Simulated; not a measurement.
# SiN (doublet): the correlation ladder at distance Si1–N2 = 1.889 Å, cc-pVDZ

How much of the correlation energy of SiN (doublet) does each wave-function method recover here?

The runs use an electronic-structure code, Gaussian basis; cc-pVDZ, core rule «outside noble gas», up to 6 orbitals frozen.

The runs, in order: UHF; CCSD(T) on ROHF; CCSD(T) on UHF; BCCD(T) on ROHF; CISD; CCSDT(Q) on ROHF; CCSDT(Q) on UHF; CASSCF and MRCISD+Q, 3 electrons in 3 orbitals; CASSCF and NEVPT2, 3 electrons in 3 orbitals; CASSCF and MRCISD+Q, 9 electrons in 8 orbitals; CASSCF and NEVPT2, 9 electrons in 8 orbitals.

24 further runs of the same task are left out: 6 for a known fault of the program, 14 that didn't finish, 4 set aside as unsound or not needed.

**1. What is computed**

The geometry derives from a PBE0/def2-TZVP stationary point (not a proven minimum). One bond is set to the value named and the two fragments are kept rigid.

2 atoms, charge 0, spin multiplicity 2.

Atoms are counted from 1 here; the program's logs count them from 0.

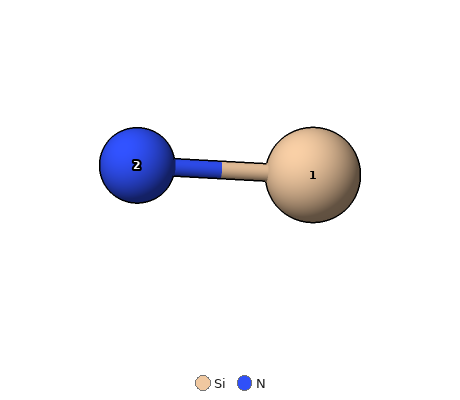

The structure; silicon light orange, nitrogen blue; atoms are numbered from 1 in the order of the file.

In the tables R marks a restricted open-shell determinant and U an unrestricted one; 'valence' is the active space of 9 electrons in 8 orbitals; 'pair' is the active space of 3 electrons in 3 orbitals; energies count from the table's Hartree-Fock row.

**2. UHF**

Input file in.yaml:

```yaml
crystal:
  periodic: [false, false, false]
  atoms:
    - {symbol: Si, position_ang: [0.000000, 0.000000, 0.000000]}
    - {symbol: N, position_ang: [0.000000, 0.000000, 1.889000]}
basis:
  gaussian: {orbitals: cc-pVDZ}
magnetization: {spin_polarized: true, initial_magnetization: 1}
hamiltonian: {xc: hf}
output: {orbitals: {seedname: orbitals}}
```

Run with:

```bash
dft run in.yaml --threads 1 --pin off --events-out ev --progress --plain --max-ram 2393MiB
```

The program printed:

```text
Functional definition: HF
  name "HF"
  cite "Fock, Z. Phys. 61, 126 (1930) doi:10.1007/BF01340294"
  parent pbe
  exchange = exact_x
  correlation = 0
321 factors; integrals over basis functions are off by at most 7.4e-4 eV
mean field evaluation 1: about -9332.4033 eV, gradient 3.0e1 eV
mean field evaluation 2: about -9332.4243 eV, gradient 3.0e1 eV
mean field evaluation 4: about -9338.5418 eV, gradient 3.5e0 eV
mean field evaluation 8: about -9338.6786 eV, gradient 1.3e0 eV
mean field evaluation 16: about -9340.5211 eV, gradient 7.7e-4 eV
mean field evaluation 32: about -9340.5211 eV, gradient 8.6e-4 eV
mean field evaluation 64: about -9340.9472 eV, gradient 2.7e-4 eV
mean field evaluation 96: about -9339.2440 eV, gradient 1.3e0 eV
mean field evaluation 128: about -9339.2764 eV, gradient 8.4e-1 eV
mean field evaluation 160: about -9339.2793 eV, gradient 8.6e-1 eV
mean field evaluation 192: about -9338.4141 eV, gradient 5.2e-1 eV
mean field evaluation 224: about -9340.3844 eV, gradient 8.4e-1 eV
mean field evaluation 256: about -9338.7690 eV, gradient 1.1e1 eV
mean field evaluation 288: about -9339.8672 eV, gradient 1.5e0 eV
mean field evaluation 320: about -9338.6470 eV, gradient 1.4e0 eV
mean field evaluation 352: about -9339.5382 eV, gradient 5.8e0 eV
mean field -9340.94720839 eV, -343.2734783871 hartree, gradient 9.2e-7 eV, S^2 1.554434; 7 other end points of the search recorded, 0 dependent functions left out
reference -9340.94720839 eV, -343.2734783871 hartree; 11, 10 occupied and 21, 22 virtual orbitals, 321 factors
Total energy: -9340.94720839 eV, -343.2734783871 hartree
```

Wall time 0.9 s (1 thread of Arm Neoverse V1, shared host).

From the report: ⟨S²⟩ of the determinant 1.554 (pure doublet: 0.75). The determinant is far from a pure spin state, so its energy mixes those of several spin states (harmless only where they are near-degenerate, as at dissociation).

**3. CCSD(T) on ROHF**

Input file in.yaml:

```yaml
crystal:
  periodic: [false, false, false]
  atoms:
    - {symbol: Si, position_ang: [0.000000, 0.000000, 0.000000]}
    - {symbol: N, position_ang: [0.000000, 0.000000, 1.889000]}
basis:
  gaussian: {orbitals: cc-pVDZ}
magnetization: {spin_polarized: false, initial_magnetization: 1}
correlation: {method: ccsd_t, electrons: outside_noble_gas}
output: {forces: true}
```

The command is unchanged.

The program printed, cut to the lines that bear on the results:

```text
Functional definition: HF
  name "HF"
  cite "Fock, Z. Phys. 61, 126 (1930) doi:10.1007/BF01340294"
  parent pbe
[...]
321 factors; integrals over basis functions are off by at most 7.4e-4 eV
[...]
mean field -9339.71606114 eV, -343.2282345601 hartree, gradient 2.2e-6 eV, S^2 0.750000; 18 other end points of the search recorded, 0 dependent functions left out
[...]
determinant -9339.71606114 eV, -343.2282345601 hartree, with singles and doubles -9346.63948376 eV, -343.4826656485 hartree
determinant -9338.56320268 eV, -343.1858677928 hartree, with singles and doubles -9346.21854163 eV, -343.4671963105 hartree
determinant -9337.08106416 eV, -343.1314002070 hartree, with singles and doubles -9342.90481626 eV, -343.3454191494 hartree
determinant -9335.16559674 eV, -343.0610080776 hartree, with singles and doubles -9342.15114630 eV, -343.3177222889 hartree
[...]
determinant -9339.45612428 eV, -343.2186820566 hartree, with singles and doubles -9346.64347478 eV, -343.4828123157 hartree
unrestricted determinant -9340.94720839 eV, -343.2734783871 hartree, S^2 1.5544
6 core orbitals not correlated: weight in the atoms' cores, before any rotation towards them, 1.000 or more for the frozen orbitals, at most 0.000 for the correlated occupied ones
reference -9339.71606114 eV, -343.2282345601 hartree; 5, 4 occupied and 21, 22 virtual orbitals, 321 factors
second order -6.27503443 eV of doubles, -0.06049826 eV of singles
cycle   1  -6.92635982 eV  change    2.1e-7 eV  update   3.9e-6
[...]
cycle   6  -6.92635870 eV  change    6.6e-7 eV  update   3.5e-7
perturbative correction -0.40405017 eV, -0.0148485698 hartree
[...]
Total energy: -9347.04647001 eV, -343.4976221172 hartree
Atom 0 at     0.000000     0.000000     0.000000 Å, force     0.000000     0.000000     3.693746 eV/Å
Atom 1 at     0.000000     0.000000     1.889000 Å, force    -0.000000    -0.000000    -3.693746 eV/Å
Dipole moment:     0.000000     0.000000    -0.475685 e Å
```

Wall time 4.6 s (1 thread of Arm Neoverse V1, shared host).

From the report: correlation -7.3304 eV; T1 0.049; largest double amplitude 0.19.

**4. CCSD(T) on UHF**

Changes to in.yaml since step 3:

```diff
@@ -7,3 +7,3 @@
   gaussian: {orbitals: cc-pVDZ}
-magnetization: {spin_polarized: false, initial_magnetization: 1}
+magnetization: {spin_polarized: true, initial_magnetization: 1}
 correlation: {method: ccsd_t, electrons: outside_noble_gas}
```

Same command.

The program printed, cut to the lines that bear on the results:

```text
Functional definition: HF
  name "HF"
  cite "Fock, Z. Phys. 61, 126 (1930) doi:10.1007/BF01340294"
  parent pbe
[...]
321 factors; integrals over basis functions are off by at most 7.4e-4 eV
[...]
mean field -9340.94720839 eV, -343.2734783871 hartree, gradient 3.5e-6 eV, S^2 1.554434; 21 other end points of the search recorded, 0 dependent functions left out
determinant -9340.94720839 eV, -343.2734783871 hartree, with singles and doubles -9346.63110435 eV, -343.4823577108 hartree
determinant -9340.52109621 eV, -343.2578190533 hartree, with singles and doubles -9346.23706024 eV, -343.4678768570 hartree
determinant -9340.28307111 eV, -343.2490717922 hartree, with singles and doubles -9346.43555332 eV, -343.4751713429 hartree
determinant -9339.61203241 eV, -343.2244115747 hartree, with singles and doubles -9345.63379176 eV, -343.4457071492 hartree
[...]
determinant -9339.77716220 eV, -343.2304799824 hartree, with singles and doubles -9346.63620463 eV, -343.4825451424 hartree
6 core orbitals not correlated: weight in the atoms' cores, before any rotation towards them, 1.000 or more for the frozen orbitals, at most 0.000 for the correlated occupied ones
reference -9340.94720839 eV, -343.2734783871 hartree; 5, 4 occupied and 21, 22 virtual orbitals, 321 factors
second order -4.38957761 eV of doubles, -0.00000000 eV of singles
cycle   1  -5.74307195 eV  change    7.8e-7 eV  update   3.6e-6
[...]
cycle   7  -5.74307619 eV  change    6.9e-8 eV  update   9.7e-8
perturbative correction -0.28766488 eV, -0.0105714892 hartree
[...]
Total energy: -9346.97794946 eV, -343.4951040335 hartree
Atom 0 at     0.000000     0.000000     0.000000 Å, force    -0.000000     0.000000     3.894228 eV/Å
Atom 1 at     0.000000     0.000000     1.889000 Å, force     0.000000     0.000000    -3.894228 eV/Å
Dipole moment:    -0.000000    -0.000000    -0.483610 e Å
```

Wall time 6.5 s (1 thread of Arm Neoverse V1, shared host).

From the report: ⟨S²⟩ of the determinant 1.554 (pure doublet: 0.75); correlation -6.0307 eV; T1 0.095; largest double amplitude 0.19. The determinant is far from a pure spin state, so its energy mixes those of several spin states (harmless only where they are near-degenerate, as at dissociation).

**5. BCCD(T) on ROHF**

Input file in.yaml:

```yaml
crystal:
  periodic: [false, false, false]
  atoms:
    - {symbol: Si, position_ang: [0.000000, 0.000000, 0.000000]}
    - {symbol: N, position_ang: [0.000000, 0.000000, 1.889000]}
basis:
  gaussian: {orbitals: cc-pVDZ}
magnetization: {spin_polarized: false, initial_magnetization: 1}
correlation: {method: bccd_t, electrons: outside_noble_gas}
```

The command is unchanged.

The program printed, cut to the lines that bear on the results:

```text
Functional definition: HF
  name "HF"
  cite "Fock, Z. Phys. 61, 126 (1930) doi:10.1007/BF01340294"
  parent pbe
[...]
321 factors; integrals over basis functions are off by at most 7.4e-4 eV
[...]
mean field -9339.71606114 eV, -343.2282345601 hartree, gradient 2.2e-6 eV, S^2 0.750000; 18 other end points of the search recorded, 0 dependent functions left out
[...]
determinant -9339.71606114 eV, -343.2282345601 hartree, with singles and doubles -9346.63948376 eV, -343.4826656485 hartree
determinant -9338.56320268 eV, -343.1858677928 hartree, with singles and doubles -9346.21854163 eV, -343.4671963105 hartree
determinant -9337.08106416 eV, -343.1314002070 hartree, with singles and doubles -9342.90481626 eV, -343.3454191494 hartree
determinant -9335.16559674 eV, -343.0610080776 hartree, with singles and doubles -9342.15114630 eV, -343.3177222889 hartree
[...]
determinant -9338.56320268 eV, -343.1858677928 hartree, with singles and doubles -9346.22455956 eV, -343.4674174652 hartree
determinant -9339.45612428 eV, -343.2186820566 hartree, with singles and doubles -9346.63935608 eV, -343.4826609564 hartree
determinant -9339.45612428 eV, -343.2186820566 hartree, with singles and doubles -9346.64347478 eV, -343.4828123157 hartree
unrestricted determinant -9340.94720839 eV, -343.2734783871 hartree, S^2 1.5544
6 core orbitals not correlated: weight in the atoms' cores, before any rotation towards them, 1.000 or more for the frozen orbitals, at most 0.000 for the correlated occupied ones
reference -9339.71606114 eV, -343.2282345601 hartree; 5, 4 occupied and 21, 22 virtual orbitals, 321 factors
second order -6.27503443 eV of doubles, -0.06049826 eV of singles
cycle   1  -6.83488706 eV  change    9.1e-2 eV  update   4.6e-2
[...]
cycle  14  -6.89081636 eV  change   -2.2e-6 eV  update   1.0e-5
perturbative correction -0.42342598 eV, -0.0155606177 hartree
Total energy: -9347.03030349 eV, -343.4970280084 hartree
```

Wall time 4 s (1 thread of Arm Neoverse V1, shared host).

From the report: correlation -7.3142 eV; largest double amplitude 0.17.

**6. CISD**

Changes to in.yaml since step 5:

```diff
@@ -8,2 +8,2 @@
 magnetization: {spin_polarized: false, initial_magnetization: 1}
-correlation: {method: bccd_t, electrons: outside_noble_gas}
+correlation: {active_space: {ras: {orbitals: [4, 1, 21], electrons: 9, max_holes: 2, max_particles: 2}, fixed_orbitals: true}}
```

Same command.

The program printed, cut to the lines that bear on the results:

```text
Functional definition: HF
  name "HF"
  cite "Fock, Z. Phys. 61, 126 (1930) doi:10.1007/BF01340294"
  parent pbe
[...]
321 factors; integrals over basis functions are off by at most 7.4e-4 eV
[...]
mean field -9339.71606114 eV, -343.2282345601 hartree, gradient 2.2e-6 eV, S^2 0.750000; 18 other end points of the search recorded, 0 dependent functions left out
reference -9339.71606114 eV, -343.2282345601 hartree; 11, 10 occupied and 21, 22 virtual orbitals, 321 factors
state -9346.03922696 eV, -343.4606066180 hartree
Total energy: -9346.03922696 eV, -343.4606066180 hartree
```

Run time: 1.5 s. Hardware: 1 thread of Arm Neoverse V1, shared host.

From the report: 5,126 determinants.

**7. CCSDT(Q) on ROHF**

Changes to in.yaml since step 6:

```diff
@@ -8,2 +8,2 @@
 magnetization: {spin_polarized: false, initial_magnetization: 1}
-correlation: {active_space: {ras: {orbitals: [4, 1, 21], electrons: 9, max_holes: 2, max_particles: 2}, fixed_orbitals: true}}
+correlation: {method: ccsdt_q, electrons: outside_noble_gas}
```

The command is unchanged.

The program printed, cut to the lines that bear on the results:

```text
Functional definition: HF
  name "HF"
  cite "Fock, Z. Phys. 61, 126 (1930) doi:10.1007/BF01340294"
  parent pbe
[...]
576 factors; integrals over basis functions are off by at most 1.2e-7 eV
[...]
mean field -9339.71609549 eV, -343.2282358225 hartree, gradient 4.8e-7 eV, S^2 0.750000; 18 other end points of the search recorded, 0 dependent functions left out
[...]
determinant -9339.71609549 eV, -343.2282358225 hartree, with singles and doubles -9346.63951880 eV, -343.4826669361 hartree
determinant -9338.56325431 eV, -343.1858696904 hartree, with singles and doubles -9346.21858025 eV, -343.4671977298 hartree
determinant -9337.08111184 eV, -343.1314019593 hartree, with singles and doubles -9342.90487472 eV, -343.3454212974 hartree
determinant -9335.16564706 eV, -343.0610099270 hartree, with singles and doubles -9342.15120177 eV, -343.3177243275 hartree
[...]
determinant -9338.56325431 eV, -343.1858696904 hartree, with singles and doubles -9346.22459798 eV, -343.4674188771 hartree
determinant -9339.45615574 eV, -343.2186832126 hartree, with singles and doubles -9346.63939001 eV, -343.4826622032 hartree
determinant -9339.45615574 eV, -343.2186832126 hartree, with singles and doubles -9346.64350991 eV, -343.4828136067 hartree
unrestricted determinant -9340.94723890 eV, -343.2734795081 hartree, S^2 1.5544
6 core orbitals not correlated: weight in the atoms' cores, before any rotation towards them, 1.000 or more for the frozen orbitals, at most 0.000 for the correlated occupied ones
reference -9339.71609549 eV, -343.2282358225 hartree; 5, 4 occupied and 21, 22 virtual orbitals, 576 factors
second order -6.27505739 eV of doubles, -0.06049721 eV of singles
cycle   1  -6.35205695 eV  change   -1.5e-2 eV  update   1.6e-1
[...]
cycle  28  -7.37684444 eV  change   -9.9e-8 eV  update   4.2e-7
perturbative correction -0.05350570 eV, -0.0019662981 hartree
Total energy: -9347.14644563 eV, -343.5012961534 hartree
```

It took 11 s on 1 thread of Arm Neoverse V1, shared host.

From the report: correlation -7.4304 eV; T1 0.048; largest double amplitude 0.22.

**8. CCSDT(Q) on UHF**

Changes to in.yaml since step 7:

```diff
@@ -7,3 +7,3 @@
   gaussian: {orbitals: cc-pVDZ}
-magnetization: {spin_polarized: false, initial_magnetization: 1}
+magnetization: {spin_polarized: true, initial_magnetization: 1}
 correlation: {method: ccsdt_q, electrons: outside_noble_gas}
```

Launched as before.

The program printed, cut to the lines that bear on the results:

```text
Functional definition: HF
  name "HF"
  cite "Fock, Z. Phys. 61, 126 (1930) doi:10.1007/BF01340294"
  parent pbe
[...]
576 factors; integrals over basis functions are off by at most 1.2e-7 eV
[...]
mean field -9340.94723890 eV, -343.2734795081 hartree, gradient 2.3e-6 eV, S^2 1.554433; 21 other end points of the search recorded, 0 dependent functions left out
determinant -9340.94723890 eV, -343.2734795081 hartree, with singles and doubles -9346.63113574 eV, -343.4823588643 hartree
determinant -9340.52112954 eV, -343.2578202779 hartree, with singles and doubles -9346.23709874 eV, -343.4678782715 hartree
determinant -9340.28311498 eV, -343.2490734043 hartree, with singles and doubles -9346.43559337 eV, -343.4751728146 hartree
determinant -9339.61207139 eV, -343.2244130072 hartree, with singles and doubles -9345.63383074 eV, -343.4457085817 hartree
[...]
determinant -9338.67928391 eV, -343.1901336996 hartree, with singles and doubles -9346.21801880 eV, -343.4671770969 hartree
determinant -9339.77719688 eV, -343.2304812571 hartree, with singles and doubles -9346.63173968 eV, -343.4823810588 hartree
determinant -9339.77719688 eV, -343.2304812571 hartree, with singles and doubles -9346.63623960 eV, -343.4825464279 hartree
6 core orbitals not correlated: weight in the atoms' cores, before any rotation towards them, 1.000 or more for the frozen orbitals, at most 0.000 for the correlated occupied ones
reference -9340.94723890 eV, -343.2734795081 hartree; 5, 4 occupied and 21, 22 virtual orbitals, 576 factors
second order -4.38958841 eV of doubles, -0.00000000 eV of singles
cycle   1  -4.98552002 eV  change   -6.0e-1 eV  update   1.1e-1
[...]
cycle  33  -6.15710592 eV  change   -4.2e-7 eV  update   1.6e-7
perturbative correction -0.06166724 eV, -0.0022662292 hartree
Total energy: -9347.16601206 eV, -343.5020152065 hartree
```

It took 13 s on 1 thread of Arm Neoverse V1, shared host.

From the report: ⟨S²⟩ of the determinant 1.554 (pure doublet: 0.75); correlation -6.2188 eV; T1 0.120; largest double amplitude 0.29. The determinant is far from a pure spin state, so its energy mixes those of several spin states (harmless only where they are near-degenerate, as at dissociation).

**9. CASSCF and MRCISD+Q, 3 electrons in 3 orbitals**

Input file in.yaml:

```yaml
crystal:
  periodic: [false, false, false]
  atoms:
    - {symbol: Si, position_ang: [0.000000, 0.000000, 0.000000]}
    - {symbol: N, position_ang: [0.000000, 0.000000, 1.889000]}
basis:
  gaussian: {orbitals: cc-pVDZ}
magnetization: {spin_polarized: false, initial_magnetization: 1}
correlation: {method: fic_mrcisd_q, electrons: outside_noble_gas, active_space: {window: {electrons: 3, orbitals: 3}}}
```

The command is unchanged.

The program printed, cut to the lines that bear on the results:

```text
Functional definition: HF
  name "HF"
  cite "Fock, Z. Phys. 61, 126 (1930) doi:10.1007/BF01340294"
  parent pbe
[...]
321 factors; integrals over basis functions are off by at most 7.4e-4 eV
[...]
mean field -9339.71606114 eV, -343.2282345601 hartree, gradient 2.2e-6 eV, S^2 0.750000; 18 other end points of the search recorded, 0 dependent functions left out
reference -9339.71606114 eV, -343.2282345601 hartree; 11, 10 occupied and 21, 22 virtual orbitals, 321 factors
state -9341.14218257 eV, -343.2806435559 hartree
contracted CI cycle   1: correlation 0.00000000 eV, 0.0000000000 hartree, residual 1.89e1 eV
contracted CI cycle   2: correlation -5.01608483 eV, -0.1843377176 hartree, residual 3.22e0 eV
contracted CI cycle   3: correlation -5.21198078 eV, -0.1915367609 hartree, residual 1.03e0 eV
contracted CI cycle   4: correlation -5.23474064 eV, -0.1923731705 hartree, residual 3.23e-1 eV
contracted CI cycle   5: correlation -5.23706159 eV, -0.1924584636 hartree, residual 1.05e-1 eV
contracted CI cycle   6: correlation -5.23730657 eV, -0.1924674666 hartree, residual 3.87e-2 eV
contracted CI cycle   7: correlation -5.23734380 eV, -0.1924688345 hartree, residual 1.63e-2 eV
contracted CI cycle   8: correlation -5.23735061 eV, -0.1924690848 hartree, residual 6.30e-3 eV
contracted CI cycle   9: correlation -5.23735150 eV, -0.1924691176 hartree, residual 2.22e-3 eV
contracted CI cycle  10: correlation -5.23735161 eV, -0.1924691218 hartree, residual 8.46e-4 eV
contracted CI cycle  11: correlation -5.23735163 eV, -0.1924691225 hartree, residual 3.23e-4 eV
state -9341.14218257 eV, -343.2806435559 hartree; corrected -9346.96441249 eV, -343.4946065588 hartree
Total energy: -9346.96441249 eV, -343.4946065588 hartree
```

Wall time 1.8 s (1 thread of Arm Neoverse V1, shared host).

From the report: 5 determinants; active occupations 1.71, 1.00, 0.29.

**10. CASSCF and NEVPT2, 3 electrons in 3 orbitals**

Changes to in.yaml since step 9:

```diff
@@ -8,2 +8,2 @@
 magnetization: {spin_polarized: false, initial_magnetization: 1}
-correlation: {method: fic_mrcisd_q, electrons: outside_noble_gas, active_space: {window: {electrons: 3, orbitals: 3}}}
+correlation: {method: sc_nevpt2, electrons: outside_noble_gas, active_space: {window: {electrons: 3, orbitals: 3}}}
```

Launched as before.

The program printed, cut to the lines that bear on the results:

```text
Functional definition: HF
  name "HF"
  cite "Fock, Z. Phys. 61, 126 (1930) doi:10.1007/BF01340294"
  parent pbe
[...]
321 factors; integrals over basis functions are off by at most 7.4e-4 eV
[...]
mean field -9339.71606114 eV, -343.2282345601 hartree, gradient 2.2e-6 eV, S^2 0.750000; 18 other end points of the search recorded, 0 dependent functions left out
reference -9339.71606114 eV, -343.2282345601 hartree; 11, 10 occupied and 21, 22 virtual orbitals, 321 factors
state -9341.14218257 eV, -343.2806435559 hartree
state -9341.14218257 eV, -343.2806435559 hartree; corrected -9345.94481785 eV, -343.4571371469 hartree
Total energy: -9345.94481785 eV, -343.4571371469 hartree
```

It took 1.7 s on 1 thread of Arm Neoverse V1, shared host.

From the report: 5 determinants; active occupations 1.71, 1.00, 0.29.

[end of part 1 of 2]
